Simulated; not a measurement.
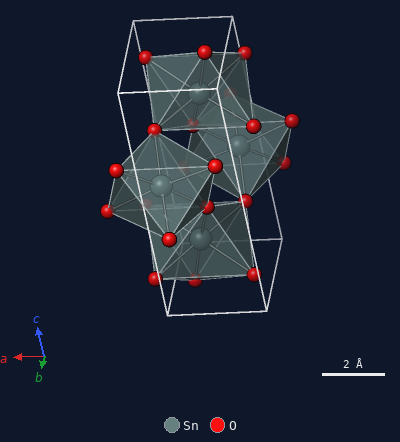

Figure 1. The structure as given in the input (polyhedral view of the cell of the calculation, seen at an oblique angle; polyhedra are completed across the faces of the cell).

Single-point calculation of SnO2

- system: SnO2 (Cm, 12 atoms in the cell)
- method: DFT PBE, scalar-relativistic, plane waves, PAW, no spin polarisation

The structure derives from a Materials Project entry. Figures and captions count atoms from 1; the log counts them from 0 in places.

## The input
```yaml
crystal:
  lattice:
    - [0.0, 0.0, 3.232466]
    - [-5.37331, 5.37331, 1.616233]
    - [-5.37331, -5.37331, 1.616233]
  atoms:
    - { symbol: Sn, position: [0.1689325, 0.182144, 0.479991] }
    - { symbol: Sn, position: [0.3510765, 0.479991, 0.817856] }
    - { symbol: Sn, position: [0.6489235, 0.520009, 0.182144] }
    - { symbol: Sn, position: [0.8310675, 0.817856, 0.520009] }
    - { symbol: O, position: [0.4570395, 0.704005, 0.381916] }
    - { symbol: O, position: [0.1610445, 0.381916, 0.295995] }
    - { symbol: O, position: [0.8389555, 0.618084, 0.704005] }
    - { symbol: O, position: [0.5429605, 0.295995, 0.618084] }
    - { symbol: O, position: [0.7943985, 0.0553256257, 0.3558773743] }
    - { symbol: O, position: [0.8450715, 0.36053, 0.949327] }
    - { symbol: O, position: [0.2056015, 0.949327, 0.63947] }
    - { symbol: O, position: [0.1549285, 0.63947, 0.050673] }
basis:
  ecutwfc: 500
  fft_grid_basis: typed
kpoints:
  mp_grid: { grid: [8, 8, 8] }
hamiltonian:
  xc: pbe
  pseudopotentials: { kind: paw }
scf:
  occupations: { method: gaussian, width: 0.05 }
output:
  forces: true
  stress: true
  eigenvalues: true
  bader: true
  write_density: true
  volumetric_format: npy
```

Run on 2 threads of AMD EPYC (Zen 5), 128 GiB of memory available, shared host.

Run as:
```bash
dft run input.yaml --threads 2 --pin off --max-ram 4096MiB --backend cpu --events-out ev --progress --plain --runs-dir out
```

## Log
```
Engine: dft, x86_64-unknown-linux-gnu
Pseudopotentials: kind: paw
Pseudopotential: Sn, paw, valence charge 14, recommended cutoff 420 eV (normal), Sn.paw
Pseudopotential: O, paw, valence charge 6, recommended cutoff 420 eV (normal), O.paw
Functional definition: PBE
  parameter kappa = 0.804
  parameter beta = 0.06672455060314922
  exchange = pbe_x(kappa = kappa, mu = beta*pi^2/3)
  correlation = pbe_c(beta = beta)
Crystal: 12 atoms, lattice volume = 186.658 Å³
Basis set: ecut = 500 eV, 4693 PW (Γ), exchange–correlation on 48×120×120 points (8 copies of the dense FFT grid, shifted against one another)
Bands: 64, of which v1, the nominal top of the filled ones, is band 52 counted from 1 (51 counted from 0)
Symmetry: 2 space group operations
Space group: Cm (ITA 8), of the structure as read, at distance tolerance 5.7e-5 Å
k-points: 150 of 512 (time reversal used)
Non-local potential: Sn, projectors of the file, l = 0: 2, l = 1: 2, l = 2: 2, l = 3: 2
Non-local potential: O, projectors of the file, l = 0: 2, l = 1: 2, l = 2: 1
PAW form: soft (Blöchl's): semilocal exchange-correlation on the pseudo side does not see the compensation charge
PAW one-centre angular grid: Sn, 590 points (default); XC on 64 Gauss nodes
PAW one-centre angular grid: O, 110 points (default); XC on 64 Gauss nodes
Initial density: superposition of atomic densities (neutral atoms: chi_scale 0, normalization atom), corrected by the library's trained network
Initial wavefunctions: pseudopotential atomic-orbital guess
Functional: x = pbe(κ = 0.804, μ = 0.2195149727645171), c = pbe(β = 0.06672455060314922)
SCF iter   1: F=—  HF=-28635.186441 eV  |F-HF|=—  |Δ(HF+E_count)|=         —  Δρ=2.40e-3  dr2=1.10e-2  ethr=1.77e-3  ⟨swp⟩=6.1  Hψ=39115  notcnv=0  defer=288
preconditioner: auto → Resta (q_TF=auto, 2.475 Å⁻¹)  ε∞=3.2  [insulator: Δε(μ)=1.780 eV  Ē_g=18.889 eV  σ=0.050 eV  W_gap=1.00  n_scr=48 (ndim 8)  ℏωp=27.7 eV  f_vac=0.214  D(μ)=0.00/eV (n_scr^D=0)  ε∞_Penn≈3.2  vacuum switching on, ρ_ref=2.6e-2 e/Å³]
SCF iter   2: F=—  HF=-28635.190541 eV  |F-HF|=—  |Δ(HF+E_count)|=   4.10e-3  Δρ=1.23e-3  dr2=1.61e-3  ethr=1.06e-5  ⟨swp⟩=2.0  Hψ=19220  notcnv=0  defer=808
SCF iter   3: F=—  HF=-28635.191062 eV  |F-HF|=—  |Δ(HF+E_count)|=   5.21e-4  Δρ=5.11e-4  dr2=4.48e-4  ethr=1.55e-6  ⟨swp⟩=2.0  Hψ=12591  notcnv=0  defer=243
automatic band count: iteration 3 solves 60 bands in place of 64: the levels show a gap, and the empty bands left out lie too high to hold charge; the band table lists the bands solved (type scf.n_extra_bands for more)
SCF iter   4: F=—  HF=-28635.191124 eV  |F-HF|=—  |Δ(HF+E_count)|=   6.20e-5  Δρ=1.71e-4  dr2=5.22e-5  ethr=4.31e-7  ⟨swp⟩=2.0  Hψ=12247  notcnv=0  defer=243
SCF iter   5: F=—  HF=-28635.191140 eV  |F-HF|=—  |Δ(HF+E_count)|=   1.56e-5  Δρ=6.34e-5  dr2=6.03e-6  ethr=5.02e-8  ⟨swp⟩=2.0  Hψ=12738  notcnv=0  defer=243
SCF iter   6: F=—  HF=-28635.191143 eV  |F-HF|=—  |Δ(HF+E_count)|=   2.98e-6  Δρ=2.08e-5  dr2=7.21e-7  ethr=5.80e-9  ⟨swp⟩=2.4  Hψ=15900  notcnv=0  defer=243
SCF iter   7: F=—  HF=-28635.191143 eV  |F-HF|=—  |Δ(HF+E_count)|=   2.61e-7  Δρ=1.40e-5  dr2=3.51e-7  ethr=6.93e-10  ⟨swp⟩=2.8  Hψ=19254  notcnv=0  defer=243
SCF iter   8: F=-28635.191143 eV  HF=-28635.191143 eV  |F-HF|=3.02e-8  |Δ(HF+E_count)|=   1.86e-8  Δρ=5.78e-6  dr2=6.19e-8  ethr=9.62e-11  ⟨swp⟩=9.7  Hψ=44842  notcnv=0
SCF 1 converged in 8 iterations: F = -28635.191143 eV  dr2 = 6.19e-8
  greatest PAW one-centre occupation: 0.996 electrons in one spin orbital (limit 2), on the Sn atom at site 0 (counted from 0), in its partial waves of l = 2
SCF converged after 8 iterations
Free energy (F): -28635.191143 eV
Harris-Foulkes:  -28635.191143 eV  (|F-HF|=3.02e-8)
Internal energy: -28635.191143 eV  (E = F + TS)
E sigma→0 (E₀):  -28635.191143 eV
Fermi energy:    5.975941 eV
--- Per-component energies (eV) ---
  E_band       = -639.183131
  E_kinetic    = 2150.482336
  E_local      = -10230.638299  (includes V_loc(G=0)·N_el)
  E_nonlocal   = 267.424809
  E_hartree    = 5034.899655
  E_xc         = -2106.690150
  E_vxc        = -1123.147727  (∫ρ·V_xc dr)
  E_paw        = -17852.829304  (= ΣΔE_a)
  E_vpaw       = -1773.118057  (= ΣTr[D̂ρ^β])
  E_aug_tail   = 0.008255  (compensation charges beyond the density's cutoff)
  E_ewald      = -5897.848443
  E_smearing   = -0.000000  (= −TS)
  E_closure    = -0.000000  (closes the sum)
  Σ components = -28635.191143   (vs F -28635.191143, Δ=0.00e0)
--- Forces (eV/Å), atoms counted from 1 ---
  atom   1  Sn    -0.10337188     0.19066435     0.00000000
  atom   2  Sn     0.02019061     0.08271311     0.00000000
  atom   3  Sn     0.04897760    -0.19250619     0.00000000
  atom   4  Sn     0.17382996     0.19695943     0.00000000
  atom   5  O     -0.17267784    -0.03038438     0.00000000
  atom   6  O     -0.11097674     0.19645640     0.00000000
  atom   7  O      0.03951340    -0.04511682     0.00000000
  atom   8  O      0.06401961     0.02102337     0.00000000
  atom   9  O     -0.18296695    -0.69848924     0.00000000
  atom  10  O     -0.16465660     0.21191009     0.00000000
  atom  11  O      0.22271479     0.23812702     0.00000000
  atom  12  O      0.16536785    -0.17136394     0.00000000
  max |Σ_I F_I| component: 3.62e-5 eV/Å
--- Stress (GPa, compression-positive) ---
       -0.065983      -0.125014       0.000000
       -0.125014      -0.698860       0.000000
        0.000000       0.000000      -0.861578
  P = ⅓ Tr σ = -0.5421 GPa (-5.421 kbar)
--- Band table (eV; the first three rows and the last of 150) ---
  k-point 0: bands = ["-15.3629", "-15.3437", "-15.1851", "-14.8059", "-14.7137", "-14.6939", "-14.6665", "-14.6623", "-14.6404", "-14.6402", "-14.6047", "-14.5874", "-14.5633", "-14.5329", "-14.5169", "-14.4825", "-14.4739", "-14.4697", "-14.4156", "-14.4039", "-12.9914", "-12.2058", "-11.8320", "-11.8204", "-11.4949", "-10.6450", "-10.2454", "-10.1981", "-1.1489", "-0.7258", "-0.6879", "0.9679", "1.6866", "2.3871", "2.3917", "2.5954", "2.6038", "2.6360", "2.6651", "3.3151", "3.6403", "3.8803", "4.0192", "4.2574", "4.2869", "4.4092", "4.4747", "4.4924", "4.5642", "4.8657", "4.9040", "5.0096", "6.8714", "9.7080", "9.8070", "10.1307", "11.7937", "11.8256", "12.2455", "12.4115"]
  k-point 1: bands = ["-15.3694", "-15.3502", "-15.1611", "-14.8129", "-14.7141", "-14.6940", "-14.6700", "-14.6639", "-14.6400", "-14.6380", "-14.6049", "-14.5874", "-14.5640", "-14.5360", "-14.5169", "-14.4829", "-14.4738", "-14.4691", "-14.4154", "-14.4041", "-12.9756", "-12.2553", "-11.8119", "-11.7971", "-11.4785", "-10.7115", "-10.2385", "-10.1592", "-1.2932", "-0.7070", "-0.5323", "0.9846", "1.6755", "2.3289", "2.3908", "2.4525", "2.6797", "2.6815", "2.7270", "3.3507", "3.6094", "3.8697", "4.0117", "4.2570", "4.2819", "4.4105", "4.4220", "4.5004", "4.5614", "4.8517", "4.8794", "5.0294", "6.9876", "9.5863", "9.7670", "10.2530", "11.8022", "11.8167", "12.2564", "12.3956"]
  k-point 2: bands = ["-15.3886", "-15.3548", "-15.1057", "-14.8362", "-14.7157", "-14.6940", "-14.6787", "-14.6643", "-14.6397", "-14.6348", "-14.6055", "-14.5872", "-14.5659", "-14.5422", "-14.5171", "-14.4837", "-14.4735", "-14.4679", "-14.4149", "-14.4047", "-12.9305", "-12.3663", "-11.7845", "-11.7248", "-11.4406", "-10.8554", "-10.2228", "-10.0896", "-1.4876", "-0.7455", "-0.2101", "1.0217", "1.6470", "2.2236", "2.2472", "2.3907", "2.7209", "2.8306", "2.8347", "3.4036", "3.5233", "3.8346", "4.0146", "4.2563", "4.2585", "4.2733", "4.4500", "4.5220", "4.5530", "4.7907", "4.8681", "5.0548", "7.2833", "9.2532", "9.8212", "10.4081", "11.7828", "11.8543", "12.2633", "12.3536"]
  k-point 149: bands = ["-15.4587", "-15.3827", "-15.3675", "-15.2665", "-14.8938", "-14.7618", "-14.7470", "-14.6431", "-14.6245", "-14.6051", "-14.5873", "-14.5751", "-14.5124", "-14.4732", "-14.4649", "-14.4572", "-14.4517", "-14.4250", "-14.4114", "-14.4001", "-11.6985", "-11.5858", "-11.5733", "-11.3857", "-10.1548", "-10.0424", "-10.0357", "-9.9356", "-1.6235", "-1.4024", "-1.2572", "-1.2451", "0.8688", "0.8709", "0.9995", "1.3005", "1.4629", "1.5369", "1.5589", "2.2013", "3.5557", "3.7692", "3.7939", "4.1690", "4.3004", "4.3087", "4.3302", "4.3566", "4.4241", "4.7289", "4.7615", "4.9526", "10.3570", "10.5999", "10.8840", "10.9198", "12.8941", "13.1778", "13.2317", "14.8024"]
--- Bader charges: 12 sites ---
  site symbol  charge [e]  shift [e]
     0     Sn      2.4065     0.0121
     1     Sn      2.4082     0.0121
     2     Sn      2.4088     0.0121
     3     Sn      2.3971     0.0117
     4      O     -1.2285     0.0063
     5      O     -1.2300     0.0063
     6      O     -1.2312     0.0063
     7      O     -1.2309     0.0063
     8      O     -1.1699     0.0054
     9      O     -1.1774     0.0058
    10      O     -1.1741     0.0058
    11      O     -1.1785     0.0058
  estimated error of the sums over rays = 2.7e-4 e
```

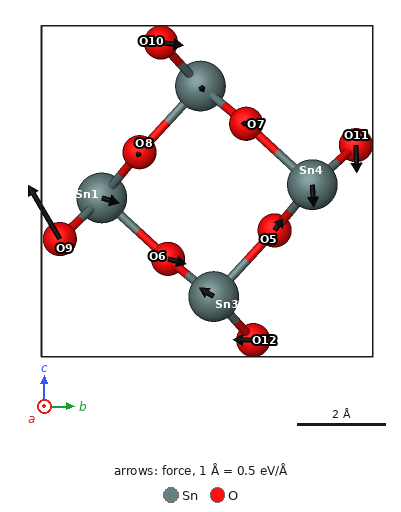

Figure 2. Forces on the atoms as black arrows (ball-and-stick view of the cell of the calculation, along the a axis; atoms are numbered from 1 in the order of the input). The largest act on O9 (0.72 eV/Å); O11 (0.33 eV/Å); O10 (0.27 eV/Å); Sn4 (0.26 eV/Å), among others. The geometry is not a stationary point of this energy.

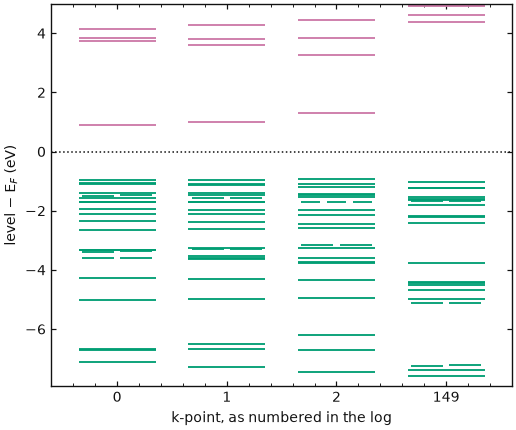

Figure 3. Kohn–Sham levels near the Fermi level (dotted) at the few k-points that the log prints; levels within 0.02 eV of each other stand side by side. Among these points the highest filled and lowest empty levels are 1.82 eV apart; the gap on the full mesh, 1.79 eV, has an edge at a point that isn't printed.

## Summary

- outcome: converged
- space group (tolerance 0.01 Å): Cm (8)
- electrons treated: 104
- free energy: −28635.1911 eV
- Fermi energy: 5.976 eV
- gap on the k-point mesh: 1.79 eV
- pressure: −0.54 GPa
- largest force (length of the vector): 0.722 eV/Å
- wall time: 82 s (CPU time 2.7 min)
- peak memory: 1.6 GiB
